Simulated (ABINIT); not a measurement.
## MoS$_{2}$: positron calculation (part 1 of 2)

System: MoS$_{2}$ (R3m, 3 atoms in the cell).
Method: Kohn-Sham DFT of a periodic cell, PBEsol, JTH PAW PBE v2.0, no spin polarisation (ABINIT 10.8.3).

The structure derives from an entry of the Crystallography Open Database.

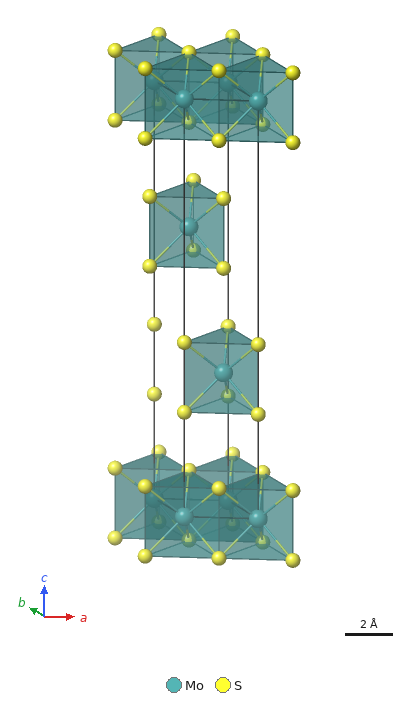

*The structure (polyhedral view of the cell 3 times as large as that of the calculation, set on its symmetry axes, seen slightly off an axis; polyhedra are completed across the faces of the cell). An atom can appear more than once, as a periodic image.*

Input file:
```
# Datasets
ndtset 2

# Pseudopotentials
pp_dirpath "./"
pseudos "Mo.GGA_PBE-JTH.xml, S.GGA_PBE-JTH.xml"

# Structure
acell 12.122417568 12.122417568 12.122417568
rprim
     0.2463013058     0.1422021252     0.9587044499
    -0.2463013058     0.1422021252     0.9587044499
     0.0000000000    -0.2844042504     0.9587044499
ntypat 2
znucl 42 16
natom 3
typat 1 2 2
xred
            0.0            0.0            0.0
   0.4170000000   0.4170000000   0.4170000000
            1/4            1/4            1/4

# Plane-wave basis
ecut 20.0
pawecutdg 40.0

# Exchange and correlation
ixc -116133

# SCF cycle
nstep 80

# Output
iomode 3
prteig 0
prtebands 0
prtwf 0

# Dataset 1: electrons
kptopt1 1
ngkpt1 7 7 7
nshiftk1 1
shiftk1 0.0 0.0 0.0
nband1 17
occopt1 3
tsmear1 0.05 eV
tolvrs1 1.0e-10
prtden1 1

# Dataset 2: positron in the electrons' density
positron2 1
ixcpositron2 3
getden2 1
kptopt2 0
nkpt2 1
kpt2 0.0 0.0 0.0
nband2 1
occopt2 2
occ2 1.0
posocc2 1.0
toldfe2 1.0e-7
nline2 10
nnsclo2 2
optforces2 0
optstress2 0
prtden2 0
```

Launch command:
```bash
abinit run.abi > log 2>&1
```

What the program printed:
```
.Version 10.8.3 of ABINIT
 DATASET    1 : space group R3 m (#160); Bravais hR (rhombohedral)
================================================================================
 Values of the parameters that define the memory need for DATASET  1.
     intxc =       0    ionmov =       0      iscf =      17    lmnmax =      18
     lnmax =       6     mgfft =      50  mpssoang =       3    mqgrid =    3001
     natom =       3  nloc_mem =       2    nspden =       1   nspinor =       1
    nsppol =       1      nsym =       6    n1xccc =       1    ntypat =       2
    occopt =       3   xclevel =       2
       mpw =        1556          nfft =      125000          nkpt =          44
 PAW method is used; the additional fine FFT grid is defined by:
   mgfftf=        72    nfftf =    373248
================================================================================
================================================================================

 DATASET    2 : space group R3 m (#160); Bravais hR (rhombohedral)
================================================================================
 Values of the parameters that define the memory need for DATASET  2.
     intxc =       0    ionmov =       0      iscf =      17    lmnmax =      18
     lnmax =       6     mgfft =      50  mpssoang =       3    mqgrid =    3001
     natom =       3  nloc_mem =       2    nspden =       1   nspinor =       1
    nsppol =       1      nsym =       6    n1xccc =       1    ntypat =       2
    occopt =       2   xclevel =       2
       mpw =         756          nfft =      125000          nkpt =           1
 PAW method is used; the additional fine FFT grid is defined by:
   mgfftf=        72    nfftf =    373248
================================================================================
================================================================================

--------------------------------------------------------------------------------
------------- Echo of variables that govern the present computation ------------
--------------------------------------------------------------------------------
 -outvars: echo values of preprocessed input variables --------
            acell      1.2122417568E+01  1.2122417568E+01  1.2122417568E+01 Bohr
              amu      9.59400000E+01  3.20660000E+01
             ecut      2.00000000E+01 Hartree
           getden1          0
           getden2          1
              ixc     -116133
      ixcpositron1          1
      ixcpositron2          3
           jdtset        1    2
           kptopt1          1
           kptopt2          0
         kptrlatt        7    0    0      0    7    0      0    0    7
          kptrlen1     4.18007419E+01
          kptrlen2     3.00000000E+01
            natom           3
            nband1         17
            nband2          1
           ndtset           2
            ngfft          50      50      50
          ngfftdg          72      72      72
             nkpt1         44
             nkpt2          1
            nline1          4
            nline2         10
           nnsclo1          0
           nnsclo2          2
            nstep          80
             nsym           6
           ntypat           2
           occopt1          3
           occopt2          2
        optforces1          2
        optforces2          0
        optstress1          1
        optstress2          0
        pawecutdg      4.00000000E+01 Hartree
         positron1          0
         positron2          1
           prtden1          1
           prtden2          0
        prtebands           0
           prteig           0
            prtwf           0
            rprim      2.4630130580E-01  1.4220212520E-01  9.5870444990E-01
                      -2.4630130580E-01  1.4220212520E-01  9.5870444990E-01
                       0.0000000000E+00 -2.8440425040E-01  9.5870444990E-01
           shiftk1     0.00000000E+00  0.00000000E+00  0.00000000E+00
           shiftk2     5.00000000E-01  5.00000000E-01  5.00000000E-01
          spgroup         160
           toldfe1     0.00000000E+00 Hartree
           toldfe2     1.00000000E-07 Hartree
           tolvrs1     1.00000000E-10
           tolvrs2     0.00000000E+00
           tsmear1     1.83746611E-03 Hartree
           tsmear2     1.00000000E-02 Hartree
            typat      1  2  2
           useylm           1
           xangst      0.0000000000E+00  0.0000000000E+00  0.0000000000E+00
                      -1.1976574431E-16  1.5818620022E-17  7.6936499945E+00
                       1.4896662889E-17 -8.1124549612E-18  4.6124999967E+00
            xcart      0.0000000000E+00  0.0000000000E+00  0.0000000000E+00
                      -2.2632445602E-16  2.9892859531E-17  1.4538891398E+01
                       2.8150613050E-17 -1.5330318085E-17  8.7163617495E+00
             xred      0.0000000000E+00  0.0000000000E+00  0.0000000000E+00
                       4.1700000000E-01  4.1700000000E-01  4.1700000000E-01
                       2.5000000000E-01  2.5000000000E-01  2.5000000000E-01
            znucl       42.00000   16.00000

================================================================================

 chkinp: Checking input parameters for consistency, jdtset=   1.

 chkinp: Checking input parameters for consistency, jdtset=   2.

================================================================================
== DATASET  1 ==================================================================

--- !DatasetInfo
iteration_state: {dtset: 1, }
dimensions: {natom: 3, nkpt: 44, mband: 17, nsppol: 1, nspinor: 1, nspden: 1, mpw: 1556, }
cutoff_energies: {ecut:  20.0, pawecutdg:  40.0, }
electrons: {nelect:   2.60000000E+01, charge:   0.00000000E+00, occopt:   3.00000000E+00, tsmear:   1.83746611E-03, }
meta: {optdriver: 0, ionmov: 0, optcell: 0, iscf: 17, paral_kgb: 0, }
...

 Real(R)+Recip(G) space primitive vectors, cartesian coordinates (Bohr,Bohr^-1):
 R(1)=  2.9857673  1.7238335 11.6218157  G(1)=  0.1674611  0.0966837  0.0286817
 R(2)= -2.9857673  1.7238335 11.6218157  G(2)= -0.1674611  0.0966837  0.0286817
 R(3)=  0.0000000 -3.4476671 11.6218157  G(3)=  0.0000000 -0.1933675  0.0286817
 Unit cell volume ucvol=  3.5890252E+02 bohr^3
 Angles (23,13,12)=  2.85174998E+01  2.85174998E+01  2.85174998E+01 degrees

 Coarse grid specifications (used for wave-functions):

 getcut: wavevector=  0.0000  0.0000  0.0000  ngfft=  50  50  50
         ecut(hartree)=     20.000   => boxcut(ratio)=   2.04882

 Fine grid specifications (used for densities):

 getcut: wavevector=  0.0000  0.0000  0.0000  ngfft=  72  72  72
         ecut(hartree)=     40.000   => boxcut(ratio)=   2.08681

--- Pseudopotential description ------------------------------------------------
- pspini: atom type   1  psp file is ./Mo.GGA_PBE-JTH.xml
 Pseudopotential format is: paw10
 basis_size (lnmax)=  6 (lmn_size= 18), orbitals=   0   0   1   1   2   2
 Spheres core radius: rc_sph= 2.20740211
 Shapefunction is SIN type: shapef(r)=[sin(pi*r/rshp)/(pi*r/rshp)]**2
 Radius for shape functions =  1.91008465
 Compensation charge density is not taken into account in XC energy/potential

- pspini: atom type   2  psp file is ./S.GGA_PBE-JTH.xml
 Pseudopotential format is: paw10
 basis_size (lnmax)=  4 (lmn_size=  8), orbitals=   0   0   1   1
 Spheres core radius: rc_sph= 1.90380259
 Shapefunction is SIN type: shapef(r)=[sin(pi*r/rshp)/(pi*r/rshp)]**2
 Radius for shape functions =  1.40128485
 Compensation charge density is not taken into account in XC energy/potential

   8.88596673E+02                                ecore*ucvol(ha*bohr**3)
--------------------------------------------------------------------------------

================================================================================

--- !BeginCycle
iteration_state: {dtset: 1, }
solver: {iscf: 17, nstep: 80, nline: 4, wfoptalg: 10, }
tolerances: {tolvrs: 1.00E-10, }
...

     iter   Etot(hartree)      deltaE(h)  residm     nres2
 ETOT  1  -89.057247020572    -8.906E+01 1.806E+00 4.922E+01
 ETOT  2  -89.562716498335    -5.055E-01 4.943E-02 8.700E+00
 ETOT  3  -89.556473313337     6.243E-03 2.044E-02 2.538E+00
 ETOT  4  -89.555541206560     9.321E-04 2.428E-03 2.476E-01
 ETOT  5  -89.555451032627     9.017E-05 1.416E-03 2.849E-02
 ETOT  6  -89.555441204887     9.828E-06 7.642E-05 5.460E-03
 ETOT  7  -89.555442986172    -1.781E-06 5.219E-05 4.401E-04
 ETOT  8  -89.555443563157    -5.770E-07 3.357E-06 4.102E-05
 ETOT  9  -89.555443709841    -1.467E-07 2.482E-06 3.381E-06
 ETOT 10  -89.555443710352    -5.116E-10 1.565E-07 2.625E-07
 ETOT 11  -89.555443711195    -8.430E-10 1.173E-07 1.651E-08
 ETOT 12  -89.555443711189     6.366E-12 7.351E-09 2.578E-09
 ETOT 13  -89.555443711202    -1.278E-11 5.536E-09 2.761E-10
 ETOT 14  -89.555443711204    -1.990E-12 3.451E-10 7.621E-11

 At SCF step   14       nres2   =  7.62E-11 < tolvrs=  1.00E-10 =>converged.

 Cartesian components of stress tensor (hartree/bohr^3)
  sigma(1 1)=  1.39027301E-05  sigma(3 2)=  0.00000000E+00
  sigma(2 2)=  1.39027306E-05  sigma(3 1)=  0.00000000E+00
  sigma(3 3)= -8.48091759E-05  sigma(2 1)=  0.00000000E+00

--- !ResultsGS
iteration_state: {dtset: 1, }
comment   : Summary of ground state results
lattice_vectors:
- [  2.9857673,   1.7238335,  11.6218157, ]
- [ -2.9857673,   1.7238335,  11.6218157, ]
- [  0.0000000,  -3.4476671,  11.6218157, ]
lattice_lengths: [  12.12242,   12.12242,   12.12242, ]
lattice_angles: [ 28.517,  28.517,  28.517, ] # degrees, (23, 13, 12)
lattice_volume:   3.5890252E+02
convergence: {deltae: -1.990E-12, res2:  7.621E-11, residm:  3.451E-10, diffor: null, }
etotal    :  -8.95554437E+01
entropy   :   0.00000000E+00
fermie    :   3.26452555E-01
cartesian_stress_tensor: # hartree/bohr^3
- [  1.39027301E-05,   0.00000000E+00,   0.00000000E+00, ]
- [  0.00000000E+00,   1.39027306E-05,   0.00000000E+00, ]
- [  0.00000000E+00,   0.00000000E+00,  -8.48091759E-05, ]
pressure_GPa:   5.5904E-01
xred      :
- [  0.0000E+00,   0.0000E+00,   0.0000E+00, Mo]
- [  4.1700E-01,   4.1700E-01,   4.1700E-01,  S]
- [  2.5000E-01,   2.5000E-01,   2.5000E-01,  S]
cartesian_forces: # hartree/bohr
- [  1.03256812E-19,  -6.11990080E-19,   1.69554762E-03, ]
- [  4.84057834E-19,  -2.08395335E-19,   3.93930787E-03, ]
- [ -5.87314645E-19,   8.20385415E-19,  -5.63485549E-03, ]
force_length_stats: {min:   1.69554762E-03, max:   5.63485549E-03, mean:   3.75657033E-03, }
...

 Integrated electronic density in atomic spheres:
 ------------------------------------------------
 Atom  Sphere_radius  Integrated_density
    1        2.20740         11.30527408
    2        1.90380          3.58847503
    3        1.90380          3.59404999

================================================================================

 ----iterations are completed or convergence reached----

 Mean square residual over all n,k,spin=   72.115E-14; max=  34.512E-11
 reduced coordinates (array xred) for    3 atoms
       0.000000000000      0.000000000000      0.000000000000
       0.417000000000      0.417000000000      0.417000000000
       0.250000000000      0.250000000000      0.250000000000
 rms dE/dt=  4.7515E-02; max dE/dt=  6.5635E-02; dE/dt below (all hartree)
    1      -0.019557833768     -0.019557833768     -0.019557833768
    2      -0.045634401814     -0.045634401814     -0.045634401814
    3       0.065634759904      0.065634759904      0.065634759904

 cartesian coordinates (angstrom) at end:
    1      0.00000000000000     0.00000000000000     0.00000000000000
    2     -0.00000000000000     0.00000000000000     7.69364999447539
    3      0.00000000000000    -0.00000000000000     4.61249999668788

 cartesian forces (hartree/bohr) at end:
    1      0.00000000000000    -0.00000000000000     0.00169554761855
    2      0.00000000000000    -0.00000000000000     0.00393930787039
    3     -0.00000000000000     0.00000000000000    -0.00563485548893
 frms,max,avg= 2.3604290E-03 5.6348555E-03   0.000E+00  0.000E+00 -1.269E-05 h/b
```

The ABINIT run behind this (3 atoms in its input) needed 2.2 min on one thread of Arm Neoverse V1. The host was shared with other jobs.
